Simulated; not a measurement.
# X-ray emission from the valence band of TiC

TiC in the cubic space group Fm3̄m, a = 4.319 Å. Calculated with the PBE functional (a plane-wave cutoff of 600 eV and 24 × 24 × 24 k-points); the density of states was taken on 28 × 28 × 28 k-points. Each emission line was made from the density of states around the emitting atom, broadened by 0.3 eV (Gaussian, full width), by the core hole's lifetime and by 0.05 eV more for each eV of depth, for the lifetime of the hole that is left in the band, without transition matrix elements; energies count from the Fermi level, not from the core level.

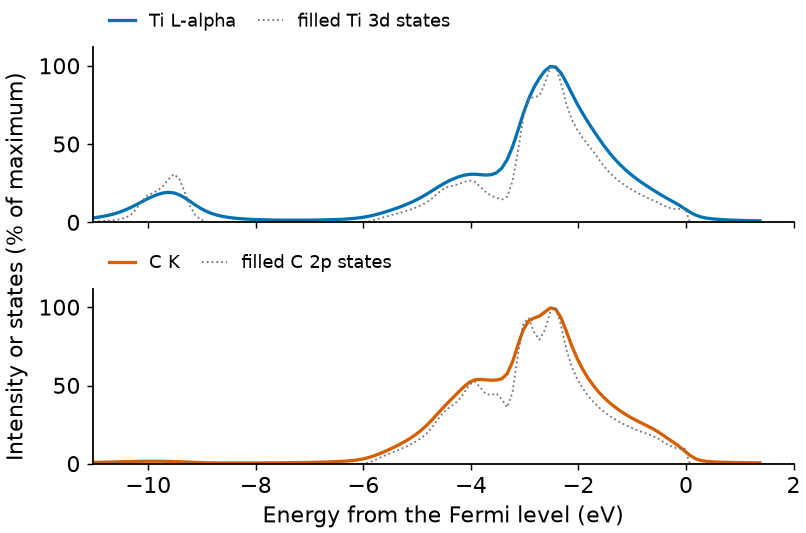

Maxima of at least 15 % of a line's height: Ti L-alpha at −9.6 eV (19 %), −4.0 eV (31 %) and −2.5 eV (100 %); C K at −3.9 eV (54 %) and −2.5 eV (100 %). Each line shows only some of the states around its own atom: Ti L-alpha the d states of Ti; C K the p states of C.

Run time: 3.9 s on 4 threads of Arm Neoverse V2, shared host (SCF and DOS, PBE, TiC, 2 atoms, k-mesh 24×24×24, cutoff 600 eV, dense mesh 28×28×28).
